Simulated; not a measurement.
## Single-point calculation of Al

System: Al (C2/m, 4 atoms in the cell).
Method: DFT PBE, scalar-relativistic, plane waves, PAW, no spin polarisation.

The structure derives from a Materials Project entry. It belongs to a series of runs on one base structure; here: band edges of the strained film's bulk. Figures and captions count atoms from 1; the log counts them from 0 in places.

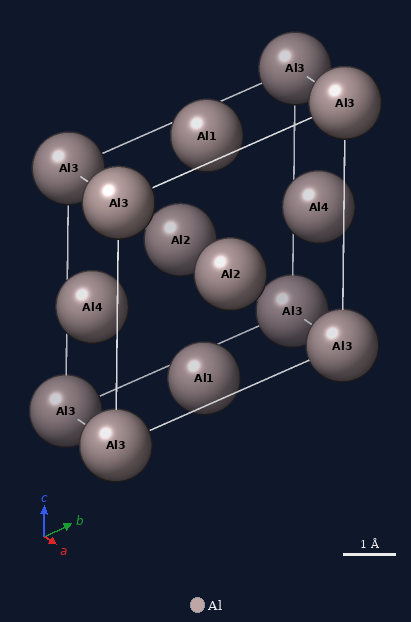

Figure 1. The input geometry (spheres-only view of the reduced cell, seen slightly off an axis; atoms are numbered from 1 in the order of the input).

### The input
```yaml
crystal:
  lattice:
    - [5.5741623418, 0.0001266749, -0.0494576262]
    - [-2.7869714672, 4.8274295303, 0.0494576262]
    - [-1.4148566874, 0.8168678893, 2.4097123001]
  atoms:
    - { symbol: Al, position: [0.0, 0.5, 0.0] }
    - { symbol: Al, position: [0.5, 0.5, 0.0] }
    - { symbol: Al, position: [0.0, 0.0, 0.0] }
    - { symbol: Al, position: [0.5, 0.0, 0.0] }
basis:
  ecutwfc: 420
kpoints:
  mp_grid: { grid: [9, 9, 14] }
hamiltonian:
  xc: pbe
scf:
  occupations: { method: gaussian, width: 0.1 }
output:
  forces: true
  stress: true
  eigenvalues: true
```

Run on 8 threads of Intel Xeon @ 2.50GHz (Skylake/Cascade Lake), 189 GiB of memory available, shared host.

Launched with:
```bash
dft run input.yaml --threads 8 --pin off --max-ram 20480MiB --backend cpu --events-out ev --progress --plain --runs-dir out
```

### What the program printed
```
Engine: dft, x86_64-unknown-linux-gnu
Pseudopotentials: kind: paw
Pseudopotential: Al, paw, valence charge 3, recommended cutoff 420 eV (normal), Al.paw
Functional definition: PBE
  parameter kappa = 0.804
  parameter beta = 0.06672455060314922
  exchange = pbe_x(kappa = kappa, mu = beta*pi^2/3)
  correlation = pbe_c(beta = beta)
Crystal: 4 atoms, lattice volume = 64.393 Å³
Basis set: ecut = 420 eV, 1259 PW (Γ), exchange–correlation on 80×80×40 points (8 copies of the dense FFT grid, shifted against one another)
Bands: 10, of which v1, the nominal top of the filled ones, is band 6 counted from 1 (5 counted from 0)
Symmetry: 16 space group operations
Space group: C2/m (ITA 12), of the structure as read, at distance tolerance 4.0e-5 Å
k-points: 320 of 1134
Non-local potential: Al, projectors of the file, l = 0: 2, l = 1: 2, l = 2: 1
PAW form: soft (Blöchl's): semilocal exchange-correlation on the pseudo side does not see the compensation charge
PAW one-centre angular grid: Al, 110 points (default); XC on 64 Gauss nodes
Initial density: superposition of atomic densities (neutral atoms: chi_scale 0, normalization atom), corrected by the library's trained network
Initial wavefunctions: pseudopotential atomic-orbital guess
Functional: x = pbe(κ = 0.804, μ = 0.2195149727645171), c = pbe(β = 0.06672455060314922)
SCF iter   1: F=—  HF=-2149.964729 eV  |F-HF|=—  |Δ(HF+E_count)|=         —  Δρ=8.67e-4  dr2=4.61e-4  ethr=1.77e-3  ⟨swp⟩=6.3  Hψ=25309  notcnv=0
preconditioner: auto → none  [metal: Δε(μ)=0.011 eV  Ē_g=7.086 eV  σ=0.100 eV  W_gap=0.06  n_scr=6 (ndim 8)  ℏωp=16.0 eV  f_vac=0.000  D(μ)=1.98/eV (n_scr^D=10)  sad-step TF]
SCF iter   2: F=—  HF=-2149.964866 eV  |F-HF|=—  |Δ(HF+E_count)|=   1.37e-4  Δρ=5.01e-4  dr2=1.58e-4  ethr=3.84e-6  ⟨swp⟩=1.9  Hψ=6420  notcnv=0
SCF iter   3: F=—  HF=-2149.964868 eV  |F-HF|=—  |Δ(HF+E_count)|=   1.36e-6  Δρ=6.45e-5  dr2=2.79e-6  ethr=1.32e-6  ⟨swp⟩=2.0  Hψ=4712  notcnv=0
SCF iter   4: F=—  HF=-2149.964931 eV  |F-HF|=—  |Δ(HF+E_count)|=   6.30e-5  Δρ=2.70e-5  dr2=4.46e-7  ethr=2.32e-8  ⟨swp⟩=1.0  Hψ=3149  notcnv=0
iter 5 did not close the SCF: its close was put off for the readings that it lacked (scf_convergence_deferred on its scf_iter line)
SCF iter   5: F=-2149.964931 eV  HF=-2149.964931 eV  |F-HF|=1.70e-9  |Δ(HF+E_count)|=   1.20e-8  Δρ=3.45e-6  dr2=8.01e-9  ethr=3.72e-9  ⟨swp⟩=1.0  Hψ=3126  notcnv=0
SCF iter   6: F=-2149.964931 eV  HF=-2149.964931 eV  |F-HF|=1.01e-10  |Δ(HF+E_count)|=   1.13e-9  Δρ=8.51e-7  dr2=4.79e-10  ethr=6.68e-11  ⟨swp⟩=2.4  Hψ=10831  notcnv=0
SCF 1 converged in 6 iterations: F = -2149.964931 eV  dr2 = 4.79e-10
  greatest PAW one-centre occupation: 0.446 electrons in one spin orbital (limit 2), on the Al atom at site 3 (counted from 0), in its partial waves of l = 0
```

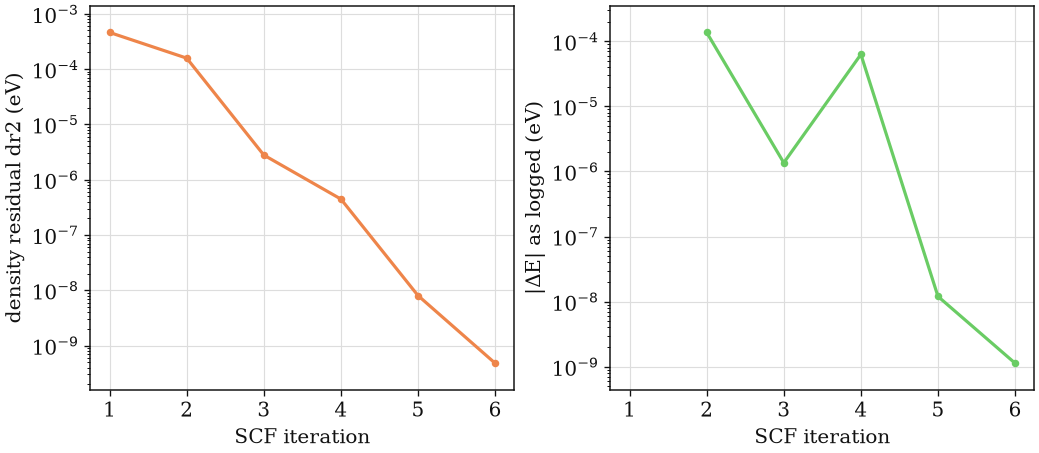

Figure 2. Convergence of the self-consistent field: density residual dr2 and size of the energy change against the SCF iteration. The residual falls at every step.

```
SCF converged after 6 iterations
Free energy (F): -2149.964931 eV
Harris-Foulkes:  -2149.964931 eV  (|F-HF|=1.01e-10)
Internal energy: -2149.955031 eV  (E = F + TS)
E sigma→0 (E₀):  -2149.959981 eV
Entropy (-TS):   -0.009900 eV (-2.475 meV/atom)
Fermi energy:    8.217348 eV
--- Per-component energies (eV) ---
  E_band       = 44.522618
  E_kinetic    = 92.698445
  E_local      = 40.926766  (includes V_loc(G=0)·N_el)
  E_nonlocal   = 41.457413
  E_hartree    = 0.474161
  E_xc         = -159.596217
  E_vxc        = -116.703058  (∫ρ·V_xc dr)
  E_paw        = -1869.543378  (= ΣΔE_a)
  E_vpaw       = -14.805277  (= ΣTr[D̂ρ^β])
  E_aug_tail   = -0.000009  (compensation charges beyond the density's cutoff)
  E_ewald      = -296.372212
  E_smearing   = -0.009900  (= −TS)
  E_closure    = 0.000000  (closes the sum)
  Σ components = -2149.964931   (vs F -2149.964931, Δ=0.00e0)
--- Forces (eV/Å), atoms counted from 1 ---
  atom   1  Al     0.00000000     0.00000000    -0.00000000
  atom   2  Al    -0.00000000     0.00000000    -0.00000000
  atom   3  Al    -0.00000000     0.00000000     0.00000000
  atom   4  Al     0.00000000     0.00000000    -0.00000000
  max |Σ_I F_I| component: 4.93e-31 eV/Å
--- Stress (GPa, compression-positive) ---
        3.506045      -0.357249      -0.091378
       -0.357249       3.093529       0.052757
       -0.091378       0.052757      -0.012876
  P = ⅓ Tr σ = 2.1956 GPa (21.956 kbar)
--- Band table (eV; the first three rows and the last of 320) ---
  k-point 0: bands = ["-3.0969", "3.6354", "3.6354", "4.0610", "4.0610", "5.3712", "6.7991", "12.9909", "13.2188", "14.5368"]
  k-point 1: bands = ["-2.9652", "3.3294", "3.3294", "4.6149", "4.6149", "4.8038", "7.6082", "11.2455", "14.6477", "14.7936"]
  k-point 2: bands = ["-2.5709", "3.1148", "3.1148", "4.0560", "5.5711", "5.5711", "9.0741", "9.4814", "14.5248", "14.5248"]
  k-point 319: bands = ["-1.6800", "0.5876", "1.8032", "1.8032", "8.4563", "8.4563", "12.0028", "13.0533", "13.0533", "14.0198"]
```

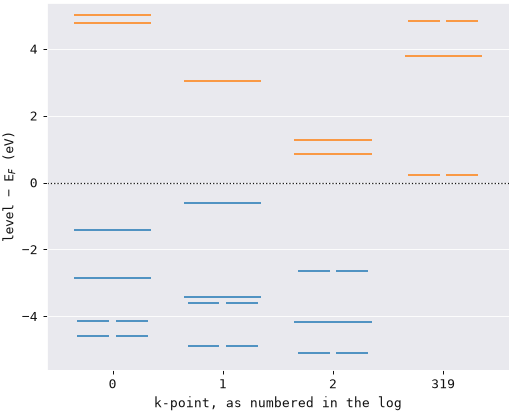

Figure 3. Kohn–Sham levels near the Fermi level (dotted) at the few k-points that the log prints; levels within 0.02 eV of each other stand side by side. The system is metallic on the full mesh.

### Summary

- outcome: converged
- space group (tolerance 0.01 Å): C2/m (12)
- electrons treated: 12
- free energy: −2149.9649 eV
- Fermi energy: 8.217 eV
- gap on the k-point mesh: none (metallic)
- pressure: 2.20 GPa
- largest force (length of the vector): under 0.001 eV/Å
- wall time: 3.4 s (CPU time 21 s)
- peak memory: 0.54 GiB
